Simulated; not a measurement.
# Ge: a two-dimensional strain map, part 2 of 3

The task, for Ge: strain the cell in the xy plane and along z independently.

DFT PBEsol, scalar-relativistic, plane waves, PAW. Earlier steps stand in the parts before.

### 11 p = 0.050, q = 0.050

The input, input.yaml:

```yaml
crystal:
  lattice:
    - [1.46700645, -2.7305418, 0.0]
    - [1.46700645, 2.7305418, 0.0]
    - [0.0, 0.0, 2.83314255]
  atoms:
    - { symbol: Ge, position: [0.5, 0.5, 0.0] }
basis:
  ecutwfc: 420
kpoints:
  mp_grid: { grid: [20, 20, 18] }
hamiltonian:
  xc: pbesol
scf:
  occupations: { method: gaussian, width: 0.15 }
output:
  forces: true
  stress: true
  eigenvalues: true
```

Run with:

```console
> dft run input.yaml --threads 1 --pin off --max-ram 2560MiB --backend cpu --events-out ev --progress --plain --runs-dir out
```

Output, shortened:

```text
[...]
SCF converged after 6 iterations
Free energy (F): -4253.152792 eV
[...]
E sigma→0 (E₀):  -4253.150141 eV
Entropy (-TS):   -0.005301 eV (-5.301 meV/atom)
Fermi energy:    8.216196 eV
[...]
--- Forces (eV/Å), atoms counted from 1 ---
  atom   1  Ge     0.00000000     0.00000000     0.00000000
[...]
--- Stress (GPa, compression-positive) ---
       -9.879901       0.000000       0.000000
        0.000000     -10.294242       0.000000
        0.000000       0.000000      -9.931040
  P = ⅓ Tr σ = -10.0351 GPa (-100.351 kbar)
--- Band table (eV; the first three rows and the last of 1110) ---
  k-point 0: bands = ["-16.4012", "-16.3694", "-16.3363", "-16.2680", "-16.2526", "-3.5318", "14.1169", "14.3939", "15.6626", "17.7967", "19.6308"]
[...]
```

It took 29 s on 1 thread of Intel Xeon at 2.50GHz (Skylake/Cascade Lake), shared host; peak memory 0.57 GiB.

### 12 At p = -0.050, q = -0.025

input.yaml: that of step 11 with these lines changed.

```diff
@@ -2,5 +2,5 @@
   lattice:
-    - [1.46700645, -2.7305418, 0.0]
-    - [1.46700645, 2.7305418, 0.0]
-    - [0.0, 0.0, 2.83314255]
+    - [1.32729155, -2.4704902, 0.0]
+    - [1.32729155, 2.4704902, 0.0]
+    - [0.0, 0.0, 2.630775225]
   atoms:
@@ -19 +19,5 @@
   eigenvalues: true
+  write_density: true
+  write_potential: true
+  elf: true
+  volumetric_format: npy
```

Run with:

```console
> dft run input.yaml --threads 1 --pin off --max-ram 2560MiB --backend cpu --events-out ev --progress --plain --runs-dir out
```

Output, shortened:

```text
[...]
SCF converged after 6 iterations
Free energy (F): -4253.286089 eV
[...]
E sigma→0 (E₀):  -4253.283906 eV
Entropy (-TS):   -0.004366 eV (-4.366 meV/atom)
Fermi energy:    12.231163 eV
[...]
--- Forces (eV/Å), atoms counted from 1 ---
  atom   1  Ge     0.00000000     0.00000000     0.00000000
[...]
--- Stress (GPa, compression-positive) ---
       10.149718       0.000000       0.000000
        0.000000       6.275985       0.000000
        0.000000       0.000000       2.018762
  P = ⅓ Tr σ = 6.1482 GPa (61.482 kbar)
--- Band table (eV; the first three rows and the last of 1110) ---
  k-point 0: bands = ["-12.6274", "-12.5463", "-12.4699", "-12.3305", "-12.3108", "-1.7806", "18.8366", "20.6970", "22.3893", "22.4931", "25.7366"]
[...]
```

Wall time 30 s (1 thread of Intel Xeon at 2.50GHz (Skylake/Cascade Lake), shared host); peak memory 0.5 GiB.

Axes a, b and c in the maps are those of this run's conventional cell (a, b, c = 2.655, 4.941, 2.631 Å).

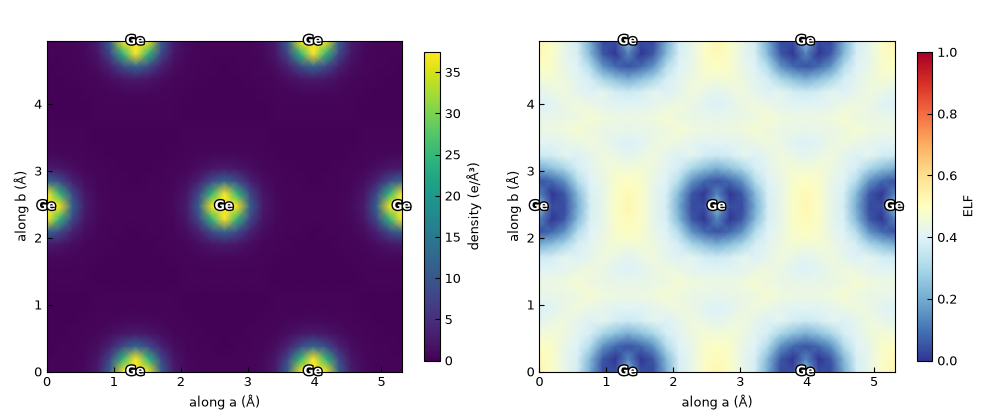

Density (left) and ELF (right) in a lattice plane of the grid's cell (edges 2.65 and 4.94 Å, at 0.000 of the third edge), which holds Ge. Only atoms in the plane are labelled; the density scale stops at 37.44 e/Å³. Both are smooth fields of the valence electrons: close to the nuclei they are not physical.

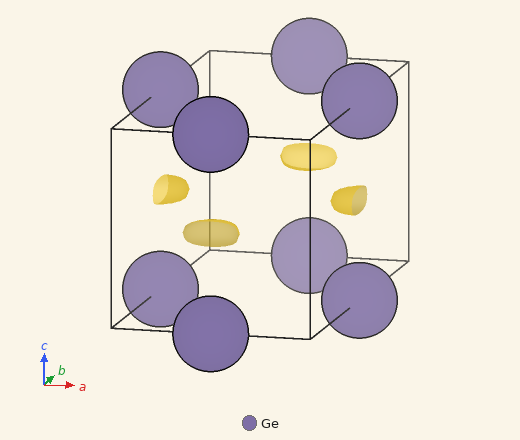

Surface of ELF = 0.60, drawn in one cell.

The highest ELF values outside the cores: 0.66 on the Ge–Ge line, 1.3 Å from Ge.

### 13 Point p = -0.050, q = 0.025

input.yaml: that of step 12 with these lines changed.

```diff
@@ -4,3 +4,3 @@
     - [1.32729155, 2.4704902, 0.0]
-    - [0.0, 0.0, 2.630775225]
+    - [0.0, 0.0, 2.765686775]
   atoms:
@@ -19,5 +19 @@
   eigenvalues: true
-  write_density: true
-  write_potential: true
-  elf: true
-  volumetric_format: npy
```

Run with:

```console
> dft run input.yaml --threads 1 --pin off --max-ram 2560MiB --backend cpu --events-out ev --progress --plain --runs-dir out
```

Output, shortened:

```text
[...]
SCF converged after 6 iterations
Free energy (F): -4253.270588 eV
[...]
E sigma→0 (E₀):  -4253.268438 eV
Entropy (-TS):   -0.004299 eV (-4.299 meV/atom)
Fermi energy:    11.395603 eV
[...]
--- Forces (eV/Å), atoms counted from 1 ---
  atom   1  Ge     0.00000000     0.00000000     0.00000000
[...]
--- Stress (GPa, compression-positive) ---
        8.758433       0.000000       0.000000
        0.000000       4.871428       0.000000
        0.000000       0.000000      -6.883474
  P = ⅓ Tr σ = 2.2488 GPa (22.488 kbar)
--- Band table (eV; the first three rows and the last of 1110) ---
  k-point 0: bands = ["-13.3690", "-13.3267", "-13.2538", "-13.1332", "-13.1122", "-2.1761", "16.5097", "20.2771", "20.3727", "22.0864", "25.1851"]
[...]
```

It took 25 s on 1 thread of Intel Xeon at 2.50GHz (Skylake/Cascade Lake), shared host; peak memory 0.53 GiB.

### 14 At p = -0.025, q = -0.050

input.yaml: that of step 13 with these lines changed.

```diff
@@ -2,5 +2,5 @@
   lattice:
-    - [1.32729155, -2.4704902, 0.0]
-    - [1.32729155, 2.4704902, 0.0]
-    - [0.0, 0.0, 2.765686775]
+    - [1.362220275, -2.5355031, 0.0]
+    - [1.362220275, 2.5355031, 0.0]
+    - [0.0, 0.0, 2.56331945]
   atoms:
@@ -19 +19,5 @@
   eigenvalues: true
+  write_density: true
+  write_potential: true
+  elf: true
+  volumetric_format: npy
```

Run with:

```console
> dft run input.yaml --threads 1 --pin off --max-ram 2560MiB --backend cpu --events-out ev --progress --plain --runs-dir out
```

Output, shortened:

```text
Warning: RAYON_NUM_THREADS=1 ignored (pool sized by the plan → 1); use --threads N
[...]
[... 3 set-up lines as earlier in the session ...]
[...]
Crystal: 1 atoms, lattice volume = 17.707 Å³
Basis set: ecut = 420 eV, 349 PW (Γ), exchange–correlation on 40×40×36 points (8 copies of the dense FFT grid, shifted against one another)
[...]
Fermi energy:    11.825889 eV
[...]
--- Forces (eV/Å), atoms counted from 1 ---
  atom   1  Ge    -0.00000000     0.00000000     0.00000000
[...]
--- Stress (GPa, compression-positive) ---
        3.034332      -0.000000       0.000000
       -0.000000       0.114028      -0.000000
        0.000000      -0.000000       7.622060
  P = ⅓ Tr σ = 3.5901 GPa (35.901 kbar)
--- Band table (eV; the first three rows and the last of 1110) ---
  k-point 0: bands = ["-13.0535", "-12.9359", "-12.8726", "-12.7377", "-12.7190", "-1.9550", "19.2357", "19.7339", "20.8678", "22.6819", "24.6528"]
[...]
```

Run time: 33 s. Hardware: 1 thread of Intel Xeon at 2.50GHz (Skylake/Cascade Lake), shared host; peak memory 0.5 GiB.

Axes a, b and c in the maps are those of this run's conventional cell (a, b, c = 2.724, 5.071, 2.563 Å).

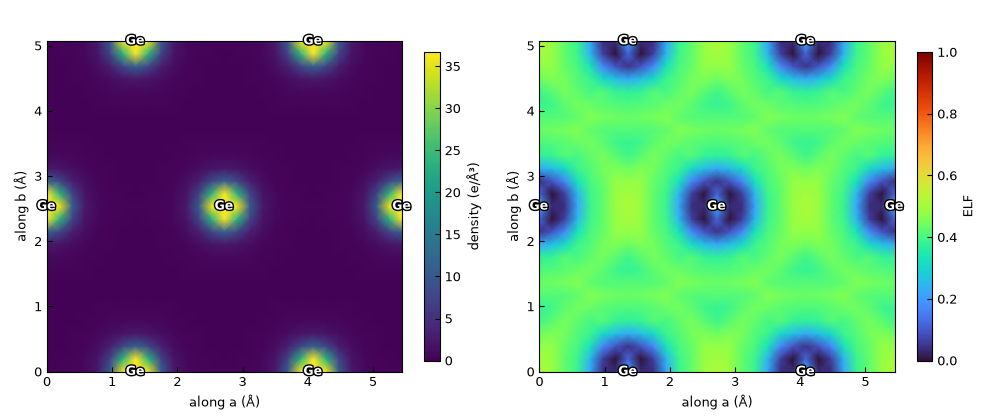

Density (left) and ELF (right) in a lattice plane of the grid's cell (edges 2.72 and 5.07 Å, at 0.000 of the third edge), which holds Ge. Only atoms in the plane are labelled; the density scale stops at 36.69 e/Å³. Both are smooth fields of the valence electrons: close to the nuclei they are not physical.

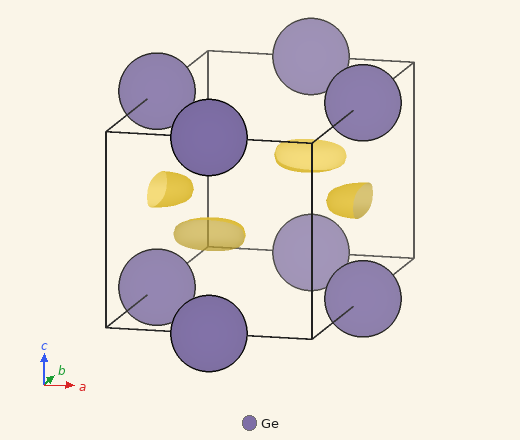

Surface of ELF = 0.58, drawn in one cell.

Outside the cores ELF peaks at 0.64 on the Ge–Ge line, 1.3 Å from Ge.

### 15 At p = -0.025, q = 0.000

input.yaml: that of step 14 with these lines changed.

```diff
@@ -4,3 +4,3 @@
     - [1.362220275, 2.5355031, 0.0]
-    - [0.0, 0.0, 2.56331945]
+    - [0.0, 0.0, 2.698231]
   atoms:
@@ -19,5 +19 @@
   eigenvalues: true
-  write_density: true
-  write_potential: true
-  elf: true
-  volumetric_format: npy
```

Run with:

```console
> dft run input.yaml --threads 1 --pin off --max-ram 2560MiB --backend cpu --events-out ev --progress --plain --runs-dir out
```

Output, shortened:

```text
[...]
SCF converged after 6 iterations
Free energy (F): -4253.308032 eV
[...]
E sigma→0 (E₀):  -4253.305708 eV
Entropy (-TS):   -0.004647 eV (-4.647 meV/atom)
Fermi energy:    10.993702 eV
[...]
--- Forces (eV/Å), atoms counted from 1 ---
  atom   1  Ge    -0.00000000     0.00000000     0.00000000
[...]
--- Stress (GPa, compression-positive) ---
        2.193929       0.000000       0.000000
        0.000000      -0.315675       0.000000
        0.000000       0.000000      -3.886282
  P = ⅓ Tr σ = -0.6693 GPa (-6.693 kbar)
--- Band table (eV; the first three rows and the last of 1110) ---
  k-point 0: bands = ["-13.7647", "-13.7038", "-13.6422", "-13.5291", "-13.5113", "-2.3187", "17.2424", "18.8541", "20.4968", "20.8637", "23.9812"]
[...]
```

It took 22 s on 1 thread of Intel Xeon at 2.50GHz (Skylake/Cascade Lake), shared host; peak memory 0.53 GiB.

### 16 Point p = -0.025, q = 0.050

input.yaml: that of step 15 with these lines changed.

```diff
@@ -4,3 +4,3 @@
     - [1.362220275, 2.5355031, 0.0]
-    - [0.0, 0.0, 2.698231]
+    - [0.0, 0.0, 2.83314255]
   atoms:
```

Run with:

```console
> dft run input.yaml --threads 1 --pin off --max-ram 2560MiB --backend cpu --events-out ev --progress --plain --runs-dir out
```

Output, shortened:

```text
[...]
SCF converged after 6 iterations
Free energy (F): -4253.265919 eV
[...]
E sigma→0 (E₀):  -4253.263435 eV
Entropy (-TS):   -0.004969 eV (-4.969 meV/atom)
Fermi energy:    10.237945 eV
[...]
--- Forces (eV/Å), atoms counted from 1 ---
  atom   1  Ge     0.00000000     0.00000000     0.00000000
[...]
--- Stress (GPa, compression-positive) ---
        1.380261       0.000000       0.000000
        0.000000      -1.194243       0.000000
        0.000000       0.000000     -10.014711
  P = ⅓ Tr σ = -3.2762 GPa (-32.762 kbar)
--- Band table (eV; the first three rows and the last of 1110) ---
  k-point 0: bands = ["-14.4505", "-14.4194", "-14.3605", "-14.2640", "-14.2451", "-2.6802", "15.1162", "18.4626", "18.9990", "20.1152", "23.4722"]
[...]
```

Wall time 25 s (1 thread of Intel Xeon at 2.50GHz (Skylake/Cascade Lake), shared host); peak memory 0.54 GiB.

### 17 At p = 0.000, q = -0.025

input.yaml: that of step 16 with these lines changed.

```diff
@@ -2,5 +2,5 @@
   lattice:
-    - [1.362220275, -2.5355031, 0.0]
-    - [1.362220275, 2.5355031, 0.0]
-    - [0.0, 0.0, 2.83314255]
+    - [1.397149, -2.600516, 0.0]
+    - [1.397149, 2.600516, 0.0]
+    - [0.0, 0.0, 2.630775225]
   atoms:
```

Run with:

```console
> dft run input.yaml --threads 1 --pin off --max-ram 2560MiB --backend cpu --events-out ev --progress --plain --runs-dir out
```

Output, shortened:

```text
[...]
SCF converged after 6 iterations
Free energy (F): -4253.303212 eV
[...]
E sigma→0 (E₀):  -4253.300707 eV
Entropy (-TS):   -0.005010 eV (-5.010 meV/atom)
Fermi energy:    10.621058 eV
[...]
--- Forces (eV/Å), atoms counted from 1 ---
  atom   1  Ge    -0.00000000     0.00000000     0.00000000
[...]
--- Stress (GPa, compression-positive) ---
       -3.152800       0.000000       0.000000
        0.000000      -4.872973       0.000000
        0.000000       0.000000       0.695822
  P = ⅓ Tr σ = -2.4433 GPa (-24.433 kbar)
--- Band table (eV; the first three rows and the last of 1110) ---
  k-point 0: bands = ["-14.1531", "-14.0643", "-14.0132", "-13.9022", "-13.8854", "-2.4781", "17.5304", "18.0544", "19.0272", "21.1448", "22.9982"]
[...]
```

Run time: 23 s. Hardware: 1 thread of Intel Xeon at 2.50GHz (Skylake/Cascade Lake), shared host; peak memory 0.54 GiB.

### 18 Point p = 0.000, q = 0.025

input.yaml: that of step 17 with these lines changed.

```diff
@@ -4,3 +4,3 @@
     - [1.397149, 2.600516, 0.0]
-    - [0.0, 0.0, 2.630775225]
+    - [0.0, 0.0, 2.765686775]
   atoms:
```

Run with:

```console
> dft run input.yaml --threads 1 --pin off --max-ram 2560MiB --backend cpu --events-out ev --progress --plain --runs-dir out
```

Output, shortened:

```text
[...]
SCF converged after 6 iterations
Free energy (F): -4253.279247 eV
[...]
E sigma→0 (E₀):  -4253.276733 eV
Entropy (-TS):   -0.005028 eV (-5.028 meV/atom)
Fermi energy:    9.874047 eV
[...]
--- Forces (eV/Å), atoms counted from 1 ---
  atom   1  Ge     0.00000000    -0.00000000     0.00000000
[...]
--- Stress (GPa, compression-positive) ---
       -3.307062      -0.000000       0.000000
       -0.000000      -4.904616      -0.000000
        0.000000      -0.000000      -7.853982
  P = ⅓ Tr σ = -5.3552 GPa (-53.552 kbar)
--- Band table (eV; the first three rows and the last of 1110) ---
  k-point 0: bands = ["-14.8150", "-14.7705", "-14.7207", "-14.6288", "-14.6120", "-2.8091", "15.7808", "17.1735", "18.6792", "19.4737", "22.3512"]
[...]
```

It took 24 s on 1 thread of Intel Xeon at 2.50GHz (Skylake/Cascade Lake), shared host; peak memory 0.53 GiB.

### 19 Point p = 0.025, q = -0.050

input.yaml: that of step 18 with these lines changed.

```diff
@@ -2,5 +2,5 @@
   lattice:
-    - [1.397149, -2.600516, 0.0]
-    - [1.397149, 2.600516, 0.0]
-    - [0.0, 0.0, 2.765686775]
+    - [1.432077725, -2.6655289, 0.0]
+    - [1.432077725, 2.6655289, 0.0]
+    - [0.0, 0.0, 2.56331945]
   atoms:
```

Run with:

```console
> dft run input.yaml --threads 1 --pin off --max-ram 2560MiB --backend cpu --events-out ev --progress --plain --runs-dir out
```

Output, shortened:

```text
Warning: RAYON_NUM_THREADS=1 ignored (pool sized by the plan → 1); use --threads N
[...]
[... 3 set-up lines as earlier in the session ...]
[...]
Crystal: 1 atoms, lattice volume = 19.570 Å³
Basis set: ecut = 420 eV, 385 PW (Γ), exchange–correlation on 48×48×36 points (8 copies of the dense FFT grid, shifted against one another)
[...]
Fermi energy:    10.282875 eV
[...]
--- Forces (eV/Å), atoms counted from 1 ---
  atom   1  Ge     0.00000000     0.00000000     0.00000000
[...]
--- Stress (GPa, compression-positive) ---
       -6.705101       0.000000       0.000000
        0.000000      -8.206321       0.000000
        0.000000       0.000000       4.994839
  P = ⅓ Tr σ = -3.3055 GPa (-33.055 kbar)
--- Band table (eV; the first three rows and the last of 1110) ---
  k-point 0: bands = ["-14.5383", "-14.4101", "-14.3683", "-14.2557", "-14.2391", "-2.6548", "16.2961", "17.6620", "18.9525", "20.7562", "22.3733"]
[...]
```

It took 26 s on 1 thread of Intel Xeon at 2.50GHz (Skylake/Cascade Lake), shared host; peak memory 0.54 GiB.

### 20 At p = 0.025, q = 0.000

input.yaml: that of step 19 with these lines changed.

```diff
@@ -4,3 +4,3 @@
     - [1.432077725, 2.6655289, 0.0]
-    - [0.0, 0.0, 2.56331945]
+    - [0.0, 0.0, 2.698231]
   atoms:
```

Run with:

```console
> dft run input.yaml --threads 1 --pin off --max-ram 2560MiB --backend cpu --events-out ev --progress --plain --runs-dir out
```

Output, shortened:

```text
[...]
SCF converged after 6 iterations
Free energy (F): -4253.260295 eV
[...]
E sigma→0 (E₀):  -4253.257637 eV
Entropy (-TS):   -0.005315 eV (-5.315 meV/atom)
Fermi energy:    9.525055 eV
[...]
--- Forces (eV/Å), atoms counted from 1 ---
  atom   1  Ge     0.00000000     0.00000000     0.00000000
[...]
--- Stress (GPa, compression-positive) ---
       -7.310302       0.000000       0.000000
        0.000000      -8.250066       0.000000
        0.000000       0.000000      -4.154036
  P = ⅓ Tr σ = -6.5715 GPa (-65.715 kbar)
--- Band table (eV; the first three rows and the last of 1110) ---
  k-point 0: bands = ["-15.1700", "-15.1046", "-15.0634", "-14.9714", "-14.9557", "-2.9555", "15.9736", "16.5156", "17.3487", "19.7475", "21.4547"]
[...]
```

It took 25 s on 1 thread of Intel Xeon at 2.50GHz (Skylake/Cascade Lake), shared host; peak memory 0.55 GiB.

[end of part 2 of 3]
